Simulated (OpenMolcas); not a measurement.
**Multiconfigurational calculation for Ti²⁺**

- system: Ti²⁺, among 4 point charges of −2 e at 1.64 Å, tetrahedron (Td), whose field is part of the energies.
- method: state-averaged CASSCF, active space 2 electrons in the shell 3d, basis ANO-RCC-VDZP, DKH2 scalar Hamiltonian, spin-orbit coupling by RASSI with atomic mean-field integrals (OpenMolcas)

## Input file
```
&GATEWAY
Coord
1

Ti 0.0 0.0 0.0
Basis=ANO-RCC-VDZP
Group=NoSym
NoMove
AngMom=0.0 0.0 0.0
AMFI
XField
4 Angstrom 0
0.946854 0.946854 0.946854 -2.000000
0.946854 -0.946854 -0.946854 -2.000000
-0.946854 0.946854 -0.946854 -2.000000
-0.946854 -0.946854 0.946854 -2.000000
&SEWARD
&RASSCF
FileOrb=start.orb
Symmetry=1
Spin=3
nActEl=2 0 0
Inactive=9
Ras2=5
CIRoot=10 10 1
SDav=10
CIMx=300
Iter=120 100
PrWF=0.3
OrbListing=Nothing
MaxOrb=0
SupSym
1
10 10 11 12 13 14 23 24 25 26 27
>>> COPY $Project.JobIph JOB001
&RASSCF
FileOrb=start.orb
Symmetry=1
Spin=1
nActEl=2 0 0
Inactive=9
Ras2=5
CIRoot=15 15 1
SDav=15
CIMx=300
Iter=120 100
PrWF=0.3
OrbListing=Nothing
MaxOrb=0
SupSym
1
10 10 11 12 13 14 23 24 25 26 27
>>> COPY $Project.JobIph JOB002
&RASSI
NrOfJobIphs=2 10 15
1 2 3 4 5 6 7 8 9 10
1 2 3 4 5 6 7 8 9 10 11 12 13 14 15
IphNames
JOB001
JOB002
EJob
SpinOrbit
DIPRint=1.0
SOCoupling=1000.0
Subsets=2
Property=9
'ANGMOM' 1 'ANGMOM' 2 'ANGMOM' 3 'MLTPL  1' 1 'MLTPL  1' 2 'MLTPL  1' 3
'AMFI' 1 'AMFI' 2 'AMFI' 3
SOProperty=3
'ANGMOM' 1 'ANGMOM' 2 'ANGMOM' 3
```

The file start.orb holds starting orbitals from an earlier step. A driver script formed the levels outside the program, from RASSI's spin-orbit matrix and the active-space energies, averaged over the components of each term or state.

Hardware: 1 CPU thread, shared host.

## The program's output (extracts)
```
--- SEWARD ---
Basis set label: TI.ANO-RCC...5S4P2D1F.

      Electronic valence basis set:
      ------------------
      Associated Effective Charge  22.000000 au
      Associated Actual Charge     22.000000 au
      Nuclear Model: Point charge

      Shell  nPrim  nBasis  Cartesian Spherical Contaminant
         s      21       5        X
         p      15       4        X
         d      10       2                 X
         f       6       1                 X
                  Relativistic Douglas-Kroll-Hess integrals:
                    - DKH order of Hamiltonian: 2
                    - DKH order of Properties : 0
                  Atomic mean-field integrals
--- RASSCF ---
Wave function specifications:
      -----------------------------

      Number of closed shell electrons          18
      Number of electrons in active shells       2
      Max number of holes in RAS1 space          0
      Max nr of electrons in RAS3 space          0
      Number of inactive orbitals                9
      Number of active orbitals                  5
      Number of secondary orbitals              20
      Spin quantum number                      1.0
      State symmetry                             1
Orbital specifications:
      -----------------------

      Symmetry species                           1
                                                 a
      Frozen orbitals                            0
      Inactive orbitals                          9
      Active orbitals                            5
      RAS1 orbitals                              0
      RAS2 orbitals                              5
      RAS3 orbitals                              0
      Secondary orbitals                        20
      Deleted orbitals                           0
      Number of basis functions                 34
      Number of CSFs                            10
      Number of root(s) required                10
      Iter CI   SX   CI       RASSCF       Energy    max ROT     max BLB   max BLB  Level Ln srch  Step   QN
          iter iter root      energy       change     param      element    value   shift minimum  type update
 Nr of preliminary CI iterations:   1
        1   1    6    0  -857.24353034    0.00E+00   9.34E-02    6  29 1  1.09E-01*  0.16   0.00    SX    NO
        2   1    6    0  -857.25393546   -1.04E-02* -3.50E-02    6  29 1  1.41E-02*  0.13   0.00    SX    NO
        3   1    5    0  -857.25456151   -6.26E-04*  4.15E-03    9  22 1 -6.94E-03*  0.11   0.00    SX    NO
        4   1    5    0  -857.25461037   -4.89E-05*  3.70E-03    7  20 1  1.47E-03*  0.11   0.00    SX    NO
        5   1    5    0  -857.25461637   -6.00E-06* -5.55E-04    9  22 1 -1.42E-03*  0.11   0.75    QN   YES
        6   1    4    0  -857.25461783   -1.46E-06*  1.25E-04    9  22 1 -1.33E-04*  0.11   1.09    QN   YES
        7   1    4    0  -857.25461786   -2.53E-08*  1.38E-05    7  17 1  8.20E-06   0.11   1.08    QN   YES
        8   1    3    0  -857.25461786   -2.93E-10   2.08E-06   10  23 1 -4.76E-07   0.11   1.07    QN   YES
      Convergence after  8 iterations
        9   1    3    0  -857.25461786   -2.27E-12   2.08E-06    9  31 1 -1.34E-07   0.11   1.07    QN   YES
      Natural orbitals and occupation numbers for root  1
      sym 1:   0.000000  -0.000000   1.000000  -0.000000   1.000000
      Natural orbitals and occupation numbers for root  2
      sym 1:   0.976552  -0.000000   0.976552   0.023448   0.023448
      Natural orbitals and occupation numbers for root  3
      sym 1:   0.025919   0.000000   0.974081   0.974081   0.025919
::    RASSCF root number  1 Total energy:   -857.34862428
::    RASSCF root number  2 Total energy:   -857.28575198
::    RASSCF root number  3 Total energy:   -857.28575198
::    RASSCF root number  4 Total energy:   -857.28575198
::    RASSCF root number  5 Total energy:   -857.25423940
::    RASSCF root number  6 Total energy:   -857.25423940
::    RASSCF root number  7 Total energy:   -857.25423940
::    RASSCF root number  8 Total energy:   -857.19252672
::    RASSCF root number  9 Total energy:   -857.19252672
::    RASSCF root number 10 Total energy:   -857.19252672
--- RASSCF ---
Wave function specifications:
      -----------------------------

      Number of closed shell electrons          18
      Number of electrons in active shells       2
      Max number of holes in RAS1 space          0
      Max nr of electrons in RAS3 space          0
      Number of inactive orbitals                9
      Number of active orbitals                  5
      Number of secondary orbitals              20
      Spin quantum number                      0.0
      State symmetry                             1
Orbital specifications:
      -----------------------

      Symmetry species                           1
                                                 a
      Frozen orbitals                            0
      Inactive orbitals                          9
      Active orbitals                            5
      RAS1 orbitals                              0
      RAS2 orbitals                              5
      RAS3 orbitals                              0
      Secondary orbitals                        20
      Deleted orbitals                           0
      Number of basis functions                 34
      Number of CSFs                            15
      Number of root(s) required                15
      Iter CI   SX   CI       RASSCF       Energy    max ROT     max BLB   max BLB  Level Ln srch  Step   QN
          iter iter root      energy       change     param      element    value   shift minimum  type update
 Nr of preliminary CI iterations:   1
        1   1    4    0  -857.20363966    0.00E+00   3.16E-02   11  24 1 -7.49E-03*  0.11   0.00    SX    NO
        2   1    6    0  -857.20449664   -8.57E-04*  7.02E-03    8  22 1 -1.49E-02*  0.09   0.00    SX    NO
        3   1    6    0  -857.20460204   -1.05E-04* -5.25E-03    8  22 1  4.87E-03*  0.10   0.00    SX    NO
        4   1    5    0  -857.20462748   -2.54E-05*  2.62E-03    8  22 1 -3.70E-03*  0.09   0.00    SX    NO
        5   1    5    0  -857.20463517   -7.69E-06*  1.02E-03    8  22 1  1.90E-03*  0.10   0.64    QN   YES
        6   1    4    0  -857.20463888   -3.71E-06*  3.91E-05    8  19 1  3.18E-05   0.09   1.01    QN   YES
        7   1    4    0  -857.20463889   -4.27E-09   1.12E-05    8  19 1  1.09E-05   0.09   1.33    QN   YES
      Convergence after  7 iterations
        8   1    4    0  -857.20463889   -3.11E-10   1.12E-05    8  19 1  2.03E-07   0.09   1.33    QN   YES
      Natural orbitals and occupation numbers for root  1
      sym 1:   0.006526   0.004062   0.994560   0.000291   0.994560
      Natural orbitals and occupation numbers for root  2
      sym 1:   0.006962   0.003190   0.994560   0.000727   0.994560
      Natural orbitals and occupation numbers for root  3
      sym 1:   0.035154   0.035154   0.947270   0.035154   0.947270
::    RASSCF root number  1 Total energy:   -857.30322962
::    RASSCF root number  2 Total energy:   -857.30322962
::    RASSCF root number  3 Total energy:   -857.26761867
::    RASSCF root number  4 Total energy:   -857.23629706
::    RASSCF root number  5 Total energy:   -857.23629706
::    RASSCF root number  6 Total energy:   -857.23629706
::    RASSCF root number  7 Total energy:   -857.22151774
::    RASSCF root number  8 Total energy:   -857.22151774
::    RASSCF root number  9 Total energy:   -857.22151774
::    RASSCF root number 10 Total energy:   -857.15122647
::    RASSCF root number 11 Total energy:   -857.15122647
::    RASSCF root number 12 Total energy:   -857.15038204
::    RASSCF root number 13 Total energy:   -857.15038204
::    RASSCF root number 14 Total energy:   -857.15038204
::    RASSCF root number 15 Total energy:   -857.06846192
--- RASSI ---
SPIN-FREE ENERGIES:
  (Shifted by EMIN (a.u.) =       -857.3486242822)

 SF State       Relative EMIN(au)   Rel lowest level(eV)    D:o, cm**(-1)      L_eff

     1             0.0000000000        0.0000000000              0.0000         2.9
    11             0.0453946623        1.2352516889           9962.9768         2.8
    12             0.0453946623        1.2352516889           9962.9768         2.8
     4             0.0628723022        1.7108425001          13798.8754         3.0
     2             0.0628723022        1.7108425001          13798.8754         3.0
     3             0.0628723022        1.7108425001          13798.8754         3.0
    13             0.0810056167        2.2042751228          17778.6779         3.5
     5             0.0943848808        2.5683434465          20715.0869         2.3
     6             0.0943848808        2.5683434465          20715.0869         2.3
     7             0.0943848808        2.5683434465          20715.0869         2.3
    14             0.1123272222        3.0565794297          24652.9757         2.7
    15             0.1123272222        3.0565794297          24652.9757         2.7
    16             0.1123272222        3.0565794297          24652.9757         2.7
    17             0.1271065410        3.4587451810          27896.6612         3.9
    18             0.1271065410        3.4587451810          27896.6612         3.9
    19             0.1271065410        3.4587451810          27896.6612         3.9
     8             0.1560975616        4.2476310406          34259.4548         2.0
     9             0.1560975616        4.2476310406          34259.4548         2.0
    10             0.1560975616        4.2476310406          34259.4548         2.0
    20             0.1973978114        5.3714680900          43323.8119         3.4
    21             0.1973978114        5.3714680900          43323.8119         3.4
    22             0.1982422403        5.3944461707          43509.1426         3.5
    23             0.1982422403        5.3944461707          43509.1426         3.5
    24             0.1982422403        5.3944461707          43509.1426         3.5
    25             0.2801623617        7.6236062362          61488.5311         1.5
     Dipole printing threshold changed to   1.00000000E+00

++ Dipole transition strengths (spin-free states):
   -----------------------------------------------
     for osc. strength at least  1.00000000E+00

  ( Max oscillator strength is only    4.5299325425666551E-043 )
--
Eigenvalues of complex Hamiltonian:
   -----------------------------------
  (Shifted by EMIN (a.u.) =       -857.3486242822)

 SO State       Relative EMIN(au)   Rel lowest level(eV)    D:o, cm**(-1)     J-value

     1            -0.0000081600        0.0000000000              0.0000         2.5
     2            -0.0000081600        0.0000000000              0.0000         2.6
     3            -0.0000081600        0.0000000000              0.0000         2.5
     4             0.0453711345        1.2348335107           9959.6039         2.2
     5             0.0453711345        1.2348335107           9959.6039         2.3
     6             0.0626011344        1.7036856927          13741.1518         2.3
     7             0.0627350022        1.7073284205          13770.5324         2.5
     8             0.0627350022        1.7073284205          13770.5324         2.4
     9             0.0627350022        1.7073284205          13770.5324         2.4
    10             0.0630013333        1.7145756613          13828.9853         2.5
    11             0.0630013333        1.7145756613          13828.9853         2.7
    12             0.0630013333        1.7145756613          13828.9853         2.7
    13             0.0630099390        1.7148098329          13830.8741         2.7
    14             0.0630099390        1.7148098329          13830.8741         2.6
    15             0.0809767848        2.2037126147          17774.1409         2.8
    16             0.0943107502        2.5665482970          20700.6081         1.8
    17             0.0943107502        2.5665482970          20700.6081         2.0
    18             0.0943107502        2.5665482970          20700.6081         2.0
    19             0.0943218109        2.5668492727          20703.0356         2.2
    20             0.0943218109        2.5668492727          20703.0356         1.8
    21             0.0944608495        2.5706327077          20733.5511         1.8
    22             0.0944608495        2.5706327077          20733.5511         2.3
    23             0.0944608495        2.5706327077          20733.5511         2.3
    24             0.0945583574        2.5732860318          20754.9516         2.2
    25             0.1123203993        3.0566158156          24653.2692         2.1
    26             0.1123203993        3.0566158156          24653.2692         2.1
    27             0.1123203993        3.0566158156          24653.2692         2.2
    28             0.1271089961        3.4590340336          27898.9910         2.0
    29             0.1271089961        3.4590340336          27898.9910         3.5
    30             0.1271089961        3.4590340336          27898.9910         3.7
    31             0.1560417341        4.2463339433          34248.9930         1.7
    32             0.1560417341        4.2463339433          34248.9930         2.0
    33             0.1560475444        4.2464920487          34250.2682         1.6
    34             0.1560475444        4.2464920487          34250.2682         2.0
    35             0.1560475444        4.2464920487          34250.2682         2.0
    36             0.1561612745        4.2495868018          34275.2291         1.6
    37             0.1561612745        4.2495868018          34275.2291         2.1
    38             0.1561612745        4.2495868018          34275.2291         2.1
    39             0.1562155768        4.2510644435          34287.1470         2.0
    40             0.1974025998        5.3718204352          43326.6537         2.8
    41             0.1974025998        5.3718204352          43326.6537         2.6
Weights of the five most important spin-orbit-free states for each spin-orbit state.

 SO State  Total energy (au)           Spin-free states, spin, and weights
 -------------------------------------------------------------------------------------------------------
    1        -0.000008       1 1.0  0.9999    2 1.0  0.0001    3 1.0  0.0000   14 0.0  0.0000    4 1.0  0.0000
    2        -0.000008       1 1.0  0.9999    4 1.0  0.0001    3 1.0  0.0001   16 0.0  0.0000   15 0.0  0.0000
    3        -0.000008       1 1.0  0.9999    2 1.0  0.0001    4 1.0  0.0000    3 1.0  0.0000   15 0.0  0.0000
    4         0.045371      12 0.0  0.9989    2 1.0  0.0006    4 1.0  0.0004    7 1.0  0.0001    3 1.0  0.0000
    5         0.045371      11 0.0  0.9989    3 1.0  0.0006    4 1.0  0.0003    2 1.0  0.0001    6 1.0  0.0001
    6         0.062601       3 1.0  0.3333    4 1.0  0.3333    2 1.0  0.3333   12 0.0  0.0000   17 0.0  0.0000
    7         0.062735       4 1.0  0.4992    3 1.0  0.4966    2 1.0  0.0039    1 1.0  0.0001    5 1.0  0.0001
    8         0.062735       4 1.0  0.4992    2 1.0  0.4966    3 1.0  0.0039    1 1.0  0.0001    5 1.0  0.0001
    9         0.062735       3 1.0  0.4992    2 1.0  0.4992    4 1.0  0.0013    1 1.0  0.0001    7 1.0  0.0001
   10         0.063001       4 1.0  0.5002    3 1.0  0.4958    2 1.0  0.0038    5 1.0  0.0001    7 1.0  0.0001
   11         0.063001       2 1.0  0.4982    4 1.0  0.4262    3 1.0  0.0754    6 1.0  0.0001    5 1.0  0.0001
   12         0.063001       2 1.0  0.4978    3 1.0  0.4286    4 1.0  0.0734    6 1.0  0.0001    7 1.0  0.0001
```

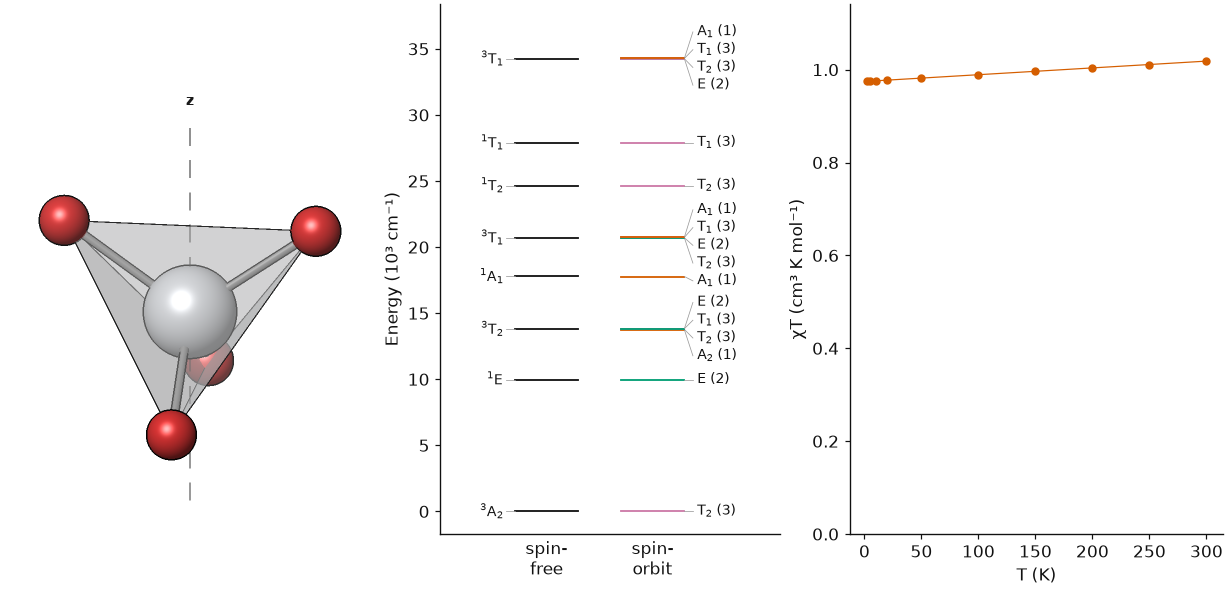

Fig. 1: Ti²⁺ (3d²) among 4 point charges of −2 e at 1.64 Å, arranged as: tetrahedron (Td), with its levels and susceptibility. Labels give the representation in O, Td, D4 or D3 as the site allows (double group for half-integer spin) where it could be assigned and, in brackets, the degeneracy; spin-free states, where drawn, share the zero of the spin-orbit levels. Powder susceptibility by Van Vleck's formula. The ground level is T₂, 3-fold degenerate, 100 % from states of spin multiplicity 3. The next level lies at 9,960 cm⁻¹ (E). The lowest spin-free state is ³A₂, from the free-ion F term; of the same spin there follow at 13,800 cm⁻¹ (³T₂), 20,700 cm⁻¹ (³T₁) and 34,300 cm⁻¹ (³T₁) above it. χT is 0.975 cm³ K mol⁻¹ at 2 K and 1.02 at 300 K, an effective moment of 2.85 μB.

## Summary

```tsv
quantity	value
outcome	converged
energy of the lowest spin-free term	−857.34862 hartree
energy of the lowest spin-orbit level	−857.34863 hartree
largest spread among components of a term	0.0 cm⁻¹
wall time	3 s
```

## Notes

Without dynamic correlation the splittings between terms come out too large, often by 20 to 50 %. Limits: point charges lack covalency, field too small at true ligand charges.
